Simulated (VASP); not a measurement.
# CaMoO₄ and SrMoO₄: how the bands change down the column

CaMoO₄ and SrMoO₄ in one structure type (I4₁/a), both computed with PBEsol in VASP. They differ in one element alone, Ca and Sr, which stand in one column of the periodic table. Each panel has its zero at its own valence-band top.

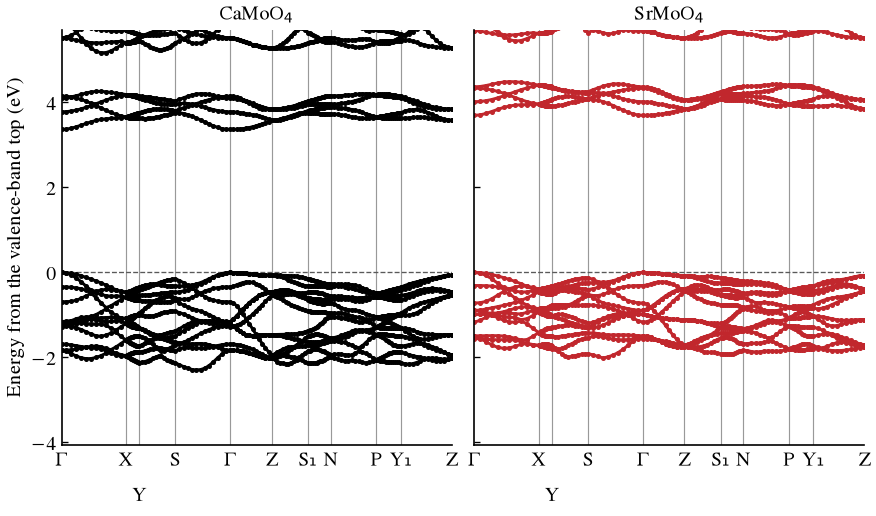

| compound | a (Å) | gap on the path (eV) | kind | valence top | conduction bottom |
| --- | --- | --- | --- | --- | --- |
| CaMoO₄ | 5.22 | 3.36 | direct | Γ | Γ |
| SrMoO₄ | 5.39 | 3.70 | direct | Γ | Γ |

From CaMoO₄ to SrMoO₄ the gap rises, from 3.36 to 3.70 eV. Both gaps are direct on this path. Spin–orbit coupling is left out, which matters most for the heaviest of them.

Wall times of the underlying runs (VASP, SCF and bands, PBEsol, 12 atoms, cutoff 520 eV), on shared hosts:

| formula | k-mesh | hardware | wall time |
| --- | --- | --- | --- |
| CaMoO4 | 8×8×8 | 8 MPI ranks of AMD EPYC 7R43 (Zen 3) | 12 min |
| SrMoO4 | 6×6×6 | 8 MPI ranks of Intel Xeon Platinum 8259CL at 2.50GHz (Skylake/Cascade Lake) | 3.3 min |
